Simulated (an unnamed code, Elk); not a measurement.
## Second-order optical response of TeWSe (model structure)

Wanted: χ(2) of TeWSe (model structure) below and across the gap. The structure is a model built here, which may or may not match a known phase. The cell is first relaxed with the unnamed code.

Calculated with Elk 11.2.3 (patched build); DFT, PBE, all-electron APW+lo, Dirac cores, scalar-relativistic bands, independent-particle optical response without local fields.

## (1) The starting structure

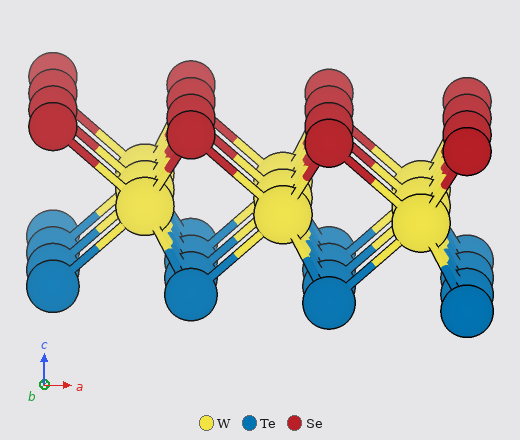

Start, viewed nearly edge on; tungsten yellow, tellurium blue, selenium red. 3×3×1 cells are drawn. Bonds to atoms that aren't drawn are left out. Some periodic images of atoms are drawn too.

The cell holds 3 atoms: 1 W, 1 Te and 1 Se. Cell: a = 3.429 Å, b = 3.429 Å, c = 30.708 Å, α = 90.0°, β = 90.0°, γ = 120.0°. The Te of the upper face replaced by Se in a single layer of Te2W. Vacuum lies along c. The height across the vacuum is the one that the program set for its solve, not the one typed.

## (2) Relaxation

The structure was built or cut out here, so it is relaxed before any spectrum is computed.

This step: DFT, PBE, plane-wave PAW, default files, scalar-relativistic, relaxation (unnamed code).

The input, input.yaml:

```yaml
crystal:
  lattice:
    - [3.4289019093, 2.9e-09, 0.0]
    - [-1.7144509572, 2.9695161591, 0.0]
    - [0.0, 0.0, 19.58657358]
  atoms:
    - { symbol: W, position: [0.6666666667, 0.3333333333, 0.5] }
    - { symbol: Te, position: [0.0, 0.0, 0.41182941] }
    - { symbol: Se, position: [0.0, 0.0, 0.58817059] }
  periodic: [true, true, false]
kpoints:
  mp_grid: { grid: [8, 8, 1] }
scf:
  occupations: { method: fermi_dirac, width: 0.05 }
hamiltonian:
  xc: pbe
output:
  forces: true
  stress: true
relax:
  f_tol: 0.02
  max_steps: 50
  cell: {}
```

Run with:

```console
> dft run input.yaml --threads 4 --pin off --max-ram 8192MiB --backend cpu --events-out ev --progress --plain --runs-dir out
```

Numbers of over 12 decimals in the logs are rounded to 6 here.

What it wrote:

```text
[...]
cell:  # Å, volume = 314.2128 Å³
    - [3.437336, 2.929431228541292e-9, 0]
    - [-1.718668, 2.976820, 0]
    - [0, 0, 30.707839]
  atoms:
    - { symbol: W, position: [0.666667, 0.333333, 0.321620] }
    - { symbol: Te, position: [1.2335811382928865e-17, 2.055968564898535e-18, 0.260640] }
    - { symbol: Se, position: [1.2335811382928865e-17, 2.0559685648985344e-18, 0.374495] }
[key lines of the parts left out:]
SCF converged after 8 iterations
Free energy (F): -22834.706123 eV
Fermi energy:    -4.243200 eV
P = ½ c Tr σ = -0.0026 N/m
```

Run time: 12 s. Hardware: 4 threads of Arm Neoverse V2, shared host; peak memory 0.61 GiB.

With the open boundary the program solves in a cell lengthened to 30.7 Å along the normal; volumes below are of that cell.

The steps of the relaxation:

```csv
step,energy less that of the first step (eV),largest force component (eV/Å),volume (Å³)
1,0.0000,3.3019,312.67
2,0.1135,3.4396,314.77
3,-0.1990,0.5620,315.23
4,-0.2113,0.1511,315.93
5,-0.2124,0.0513,313.76
6,-0.2125,0.0003,314.21
7*,-0.2125,0.0004,314.21
```

Relaxation steps marked * repeat the geometry before them on a plane-wave basis chosen anew for their cell, so energy and pressure can jump there. Relaxation step 2 was tried and not accepted.

Forces are held to the 6 operations that the run works with; a distortion that breaks them can't arise in this run.

```csv
cell as run,before,after,change
a (Å),3.429,3.437,+0.2 %
b (Å),3.429,3.437,+0.2 %
```

The atoms that moved most (Å, along periodic axes as changes of fractional coordinates times the final cell, across vacuum about the mean position):

| atom | dx | dy | dz | length |
| --- | --- | --- | --- | --- |
| W1 | 0.000 | 0.000 | 0.083 | 0.083 |
| Te2 | 0.000 | 0.000 | -0.063 | 0.063 |
| Se3 | 0.000 | 0.000 | -0.020 | 0.020 |

Final coordinates:

```xyz
3
Lattice="3.4373 0.0000 0.0000 -1.7187 2.9768 0.0000 0.0000 0.0000 30.7078" Properties=species:S:1:pos:R:3
W     1.7187    0.9923    9.8762
Te    0.0000    0.0000    8.0037
Se    0.0000    0.0000   11.4999
```

The relaxation ends with a largest force component of 3.8e-4 eV/Å.

## (3) Ground state

First the ground state: is it a metal or has it a gap?

This step: DFT, PBE, all-electron APW+lo, Dirac cores, scalar-relativistic bands, ground state (Elk 11.2.3 (patched build)).

The cell differs from the one that the last finished run ended in (c 30.708 → 19.587 Å).

The input, elk.in:

```
tasks
  0
  120

xctype
  20

nempty
  30

lorbcnd
  .true.

rgkmax
  7.0

swidth
  0.0018375

maxscl
  100

epsengy
  1e-05

sppath
  './'

avec
  6.495623964816 0.000000005468 0.000000000000
  -3.247811987143 5.625375364227 0.000000000000
  0.000000000000 0.000000000000 37.013259786031

atoms
  3
  'W.in'
  1
  0.666666666667 0.333333333333 0.506353324800   0.000 0.000 0.000
  'Te.in'
  1
  0.000000000000 0.000000000000 0.410749162100   0.000 0.000 0.000
  'Se.in'
  1
  0.000000000000 0.000000000000 0.589250837900   0.000 0.000 0.000

ngridk
  19 19 1
```

Run with:

```console
> OMP_NUM_THREADS=4 elk
```

What it wrote:

```text
┌─────────────────────────┐
│ Elk code version 11.2.3 │
└─────────────────────────┘

All units are atomic (Hartree, Bohr, etc.)

┌─────────────────────────────────────────────────┐
│ Ground-state run starting from atomic densities │
└─────────────────────────────────────────────────┘

Lattice vectors :
   6.495623965      0.5468000000E-08   0.000000000
  -3.247811987       5.625375364       0.000000000
   0.000000000       0.000000000       37.01325979

Reciprocal lattice vectors :
  0.9672951110      0.5584680938      -0.000000000
[...]
species : 2 (Te)
   atom 1                    :    49.98764820     (  0.5014081935E-03)
  species : 3 (Se)
   atom 1                    :    31.97475469     (  0.1984887105E-03)
 total in muffin-tins        :    153.9989142
 total calculated charge     :    159.9975278
 total charge                :    160.0000000
 error                       :   0.2472155640E-02

┌──────────────────────────────┐
│ Self-consistent loop stopped │
└──────────────────────────────┘

Warning : core states of species 2 leak from the muffin-tin :   0.5014081935E-03

Warning : core states of species 3 leak from the muffin-tin :   0.1984887105E-03

Wrote STATE.OUT
[key lines of the parts left out:]
total energy                :     -25393.295359922
```

Read-outs, printed or worked out from the files:

| Quantity | Value |
| --- | --- |
| total energy | -25393 Ha |
| Fermi energy | 0.05812 eV |
| DOS at the Fermi level | 1.51e-6 states/eV/cell |
| gap on the k-mesh | 1.423 eV |
| direct gap on the mesh | 1.423 eV |

There is a gap, 1.42 eV on this mesh (points off the mesh can give less).

## (4) Independent particles

With the density converged, the vertical transitions are summed over the zone.

This step: DFT, PBE, all-electron APW+lo, Dirac cores, scalar-relativistic bands, independent-particle optical response without local fields (Elk 11.2.3 (patched build)).

elk.in, as its differences from that of step 3:

```diff
@@ -1,4 +1,7 @@
 tasks
-  0
-  120
+  121
+
+optcomp
+  1 1
+  3 3
 
@@ -17,9 +20,7 @@
 swidth
-  0.0018375
+  0.0055124
 
-maxscl
-  100
-
-epsengy
-  1e-05
+wplot
+  400 100 0
+  0.0 0.55124
```

Run with:

```console
> OMP_NUM_THREADS=4 elk
```

What it wrote:

```text
┌─────────────────────────────────┐
│ Elk code version 11.2.3 started │
└─────────────────────────────────┘

Info(readinput): the functional depends on the density's gradient
 muffin-tin radial points multiplied by    2.00000
 (not where nrmtscf is given)

┌────────────────────┐
│ Current task : 121 │
└────────────────────┘
Info(checkmt): changed muffin-tin radius of species 1 (W) from   2.8000 to   2.5443
Info(checkmt): changed muffin-tin radius of species 2 (Te) from   2.6000 to   2.5619
Info(checkmt): changed muffin-tin radius of species 3 (Se) from   2.4000 to   2.2133

Info(findsymcrys): atomic basis shift (lattice) :
  0.3333333333      0.6666666667      0.4936466752
See GEOMETRY.OUT for new atomic positions

Info(dielectric):
 dielectric tensor written to EPSILON_ij.OUT
 optical conductivity written to SIGMA_ij.OUT
 for components
  i = 1, j = 1
  i = 3, j = 3

┌──────────────────┐
│ Elk code stopped │
└──────────────────┘
```

Read-outs, printed or worked out from the files:

* static polarisability along x: 8.920 Å
* strongest absorbance peak: 3.528 eV
* peak absorbance: 19.36 %

Values under the direct gap are tails of Lorentzian lines. The absorbance of the free sheet, E ∥ x by photon energy; read off at these points:

```
photon energy (eV)  absorbance of the free sheet, E ∥ x (%)
               0.0                                        0
               1.0                                    0.429
               2.0                                     8.96
               3.0                                     17.3
               3.5                                     19.2
               4.0                                     17.4
               4.6                                     17.7
               5.0                                     15.8
               5.7                                     17.0
               6.0                                     16.4
               7.0                                     10.9
               8.0                                     11.1
               9.0                                     13.3
              10.0                                     12.1
              11.0                                     9.50
              12.0                                     7.89
              13.0                                     7.46
              14.0                                     5.66
```

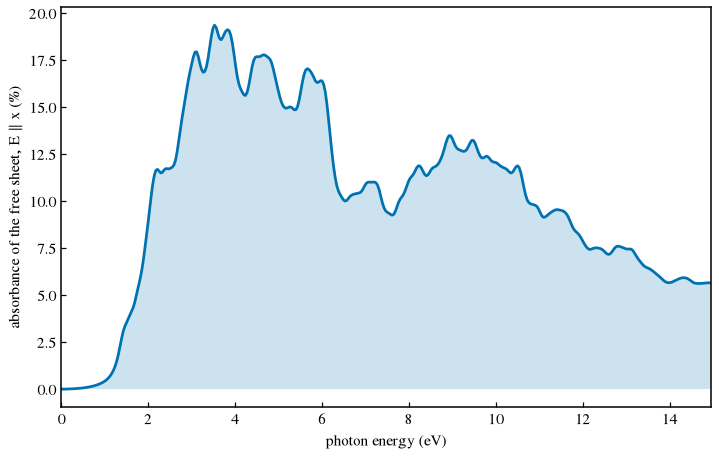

Absorbance of the free sheet, E ∥ x against photon energy.

The most distinct maxima of the absorbance of the free sheet, E ∥ x lie at 3.52 and 8.93 eV, the highest at 3.52 eV. 

## (5) Second-harmonic generation

χ(2) couples two photons to one and vanishes in a crystal with a centre of inversion.

This step: DFT, PBE, all-electron APW+lo, Dirac cores, scalar-relativistic bands, independent-particle second-harmonic generation (Elk 11.2.3 (patched build)).

elk.in, as its differences from that of step 4:

```diff
@@ -1,7 +1,8 @@
 tasks
-  121
+  125
 
 optcomp
-  1 1
-  3 3
+  1 1 2
+  1 1 3
+  3 1 1
 
@@ -20,7 +21,7 @@
 swidth
-  0.0055124
+  0.0018375
 
 wplot
-  400 100 0
-  0.0 0.55124
+  240 100 0
+  0.0 0.2205
```

Run with:

```console
> OMP_NUM_THREADS=4 elk
```

What it wrote:

```text
┌─────────────────────────────────┐
│ Elk code version 11.2.3 started │
└─────────────────────────────────┘

Info(readinput): the functional depends on the density's gradient
 muffin-tin radial points multiplied by    2.00000
 (not where nrmtscf is given)

Info(elk): several copies of Elk may be running in this path
(this could be intentional, or result from a previous crash,
 or arise from an incorrect MPI compilation)

┌────────────────────┐
│ Current task : 125 │
└────────────────────┘
Info(checkmt): changed muffin-tin radius of species 1 (W) from   2.8000 to   2.5443
[...]
0.3333333333      0.6666666667      0.4936466752
See GEOMETRY.OUT for new atomic positions

Info(nonlinopt):
 Following the convention in Phys. Rev. B 48, 11705 (1993) and
 Phys. Rev. B 53, 10751 (1996), the second-order response
 functions χ_II(-2ω;ω,ω), η_II(-2ω;ω,ω) and i/2ω σ_II(-2ω;ω,ω)
 were written to the files CHI_II_2WWW_abc.OUT,
 ETA_II_2WWW_abc.OUT and SIGMA_II_2WWW_abc.OUT, respectively

 The total second-order response function χ(-2ω;ω,ω) was
 written to the file CHI_2WWW_abc.OUT

 This was done for Cartesian components :
  a = 1, b = 1, c = 2
  a = 1, b = 1, c = 3
  a = 3, b = 1, c = 1

┌──────────────────┐
│ Elk code stopped │
└──────────────────┘
```

Read-outs, printed or worked out from the files:

```
largest chi(2) component at low energy : 69.38 nm pm/V
largest chi(2) at a resonance          : 974.3 nm pm/V
```

|χ(2)(−2ω;ω,ω)| against pump photon energy; values in nm pm/V:

```
pump photon energy (eV)   xxy   xxz   zxx
                    0.5   131  6.18  19.9
                    1.0  95.5   171   126
                    1.5   179   115   188
                    2.0   508   191   133
                    2.5   458   215   158
                    3.0   326  71.7   280
                    3.5   306  80.8  67.1
                    4.0   119  87.7  72.9
                    4.5   119  40.2   228
                    5.0  35.4   119   236
                    5.5  74.4  38.2  34.1
```

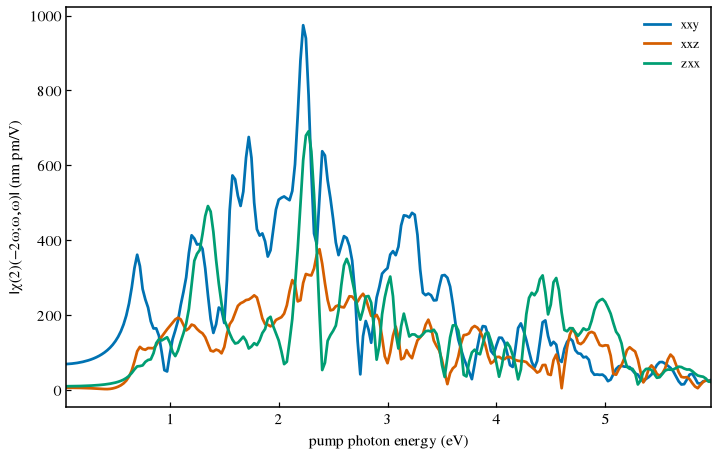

|χ(2)(−2ω;ω,ω)|, plotted against pump photon energy.

## (6) Results

| Quantity | Value |
| --- | --- |
| static polarisability along x | 8.92 Å |
| strongest absorbance peak | 3.53 eV |
| peak absorbance | 19.4 % |
| largest chi(2) component at low energy (second-harmonic generation, xxy) | 69.4 nm pm/V |

**Reading.** The largest component at low energy is 69.4 nm pm/V; the highest resonance of the components run reaches 974 nm pm/V on the program's fine grid, a height that hangs on mesh and broadening. Excitons and phonon-assisted transitions are missing, and so are local fields; PBE gaps are as a rule too small, which pulls the onset down and the polarisability up. Spin-orbit coupling is left out although heavy atoms are present. The sum runs over mesh points, so small or evenly spaced maxima can still be ripples of the mesh. In the base run the cell is 19.6 Å high, and the in-plane polarisability is (ε − 1) times that height over 4π; a run in another cell uses its own height. The mesh misses the corner K of the hexagonal zone, so gaps read from it can be too wide where band edges lie there. These are independent-particle sums without local fields or excitons, and a gap that is too small makes χ(2) too large. The scripts print values over the cell's volume; the tables give them times the cell height, 1.96 nm. Besides steps told in other documents, this task had 3 steps that ran out of time; those not told in a step above aren't shown.

[Machine, clock and banner lines and Python warnings are left out of the logs.]

[Logs are printed without paths, hosts, clocks, repeated set-up lines and the standing remarks that a program may print on its own settings, such as how far it seeks lower states.]

[Hosts, paths, dates, database ids (printed as entryN), source tags and the programs' standing remarks are cut or masked in the printed files.]
